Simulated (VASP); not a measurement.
# Where the states of SiO₂ lie

Stishovite (SiO₂) (space group P4₂/mnm, No. 136), a = 4.202 Å and c = 2.686 Å. Computed with PBE-D3(BJ) in VASP (8 × 8 × 12 k-points). The cell was relaxed with PBE-D3(BJ). Zero is the top of the valence band.

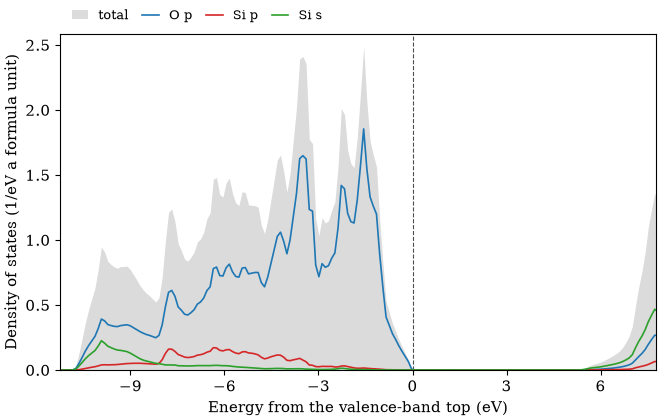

Between 0 and 5.26 eV the mesh has no states: that is the gap. From about −10.7 eV up to zero the filled states follow one another without a break and hold 12 electrons a formula unit; taken together they are mostly O p (about 60 %). The run's other 4 electrons a formula unit lie deeper. In the first eV above the gap the states are a mix of Si s (40 %) and O s (25 %). Gaps from PBE tend to fall short of measured ones. Just above the gap the states are so sparse that the curve seems empty up to about 5.6 eV. Shares are parts of the total, and like the curves by orbital they count only what lies inside spheres round the atoms. SiO₂ usually takes another structure.

Run time: 9.4 s on 4 MPI ranks of Intel Xeon 6975P-C (Granite Rapids), shared host (VASP, SCF and DOS, PBE+D3(BJ), SiO2, 6 atoms, k-mesh 8×8×12, cutoff 520 eV).
